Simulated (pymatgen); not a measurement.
# What a change of the lattice constants does to the lines of Fe₂C

Fe₂C, orthorhombic, space group Pnma (No. 62); a = 6.172 Å, b = 2.603 Å and c = 6.581 Å (computed by DFT). Kinematic patterns for Cu Kα radiation (1.5418 Å), computed for this cell and for copies with all axes scaled by +0.5 % and +2.0 %.

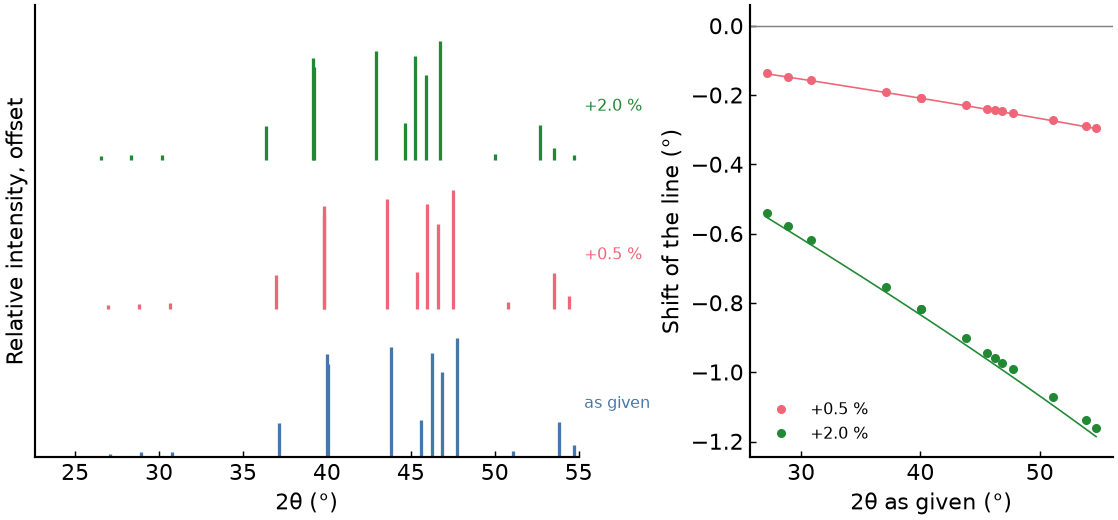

When every axis grows by 2.0 %, (002) at 27.10° moves by −0.54° and (013) at 54.72° by −1.16°. Differentiating Bragg's law gives Δ(2θ) = −2 tan θ · Δd/d (the curves on the right), so the same strain shifts lines at high angles most. That's why lattice constants are best taken from them. Whether Fe₂C takes this structure at room conditions isn't tested here.

Wall times of the underlying runs (pymatgen, X-ray powder pattern, Fe2C): 3 runs, 0.99 to 1 s each, on 1 thread of AMD EPYC 9R45 (Zen 5), shared host.
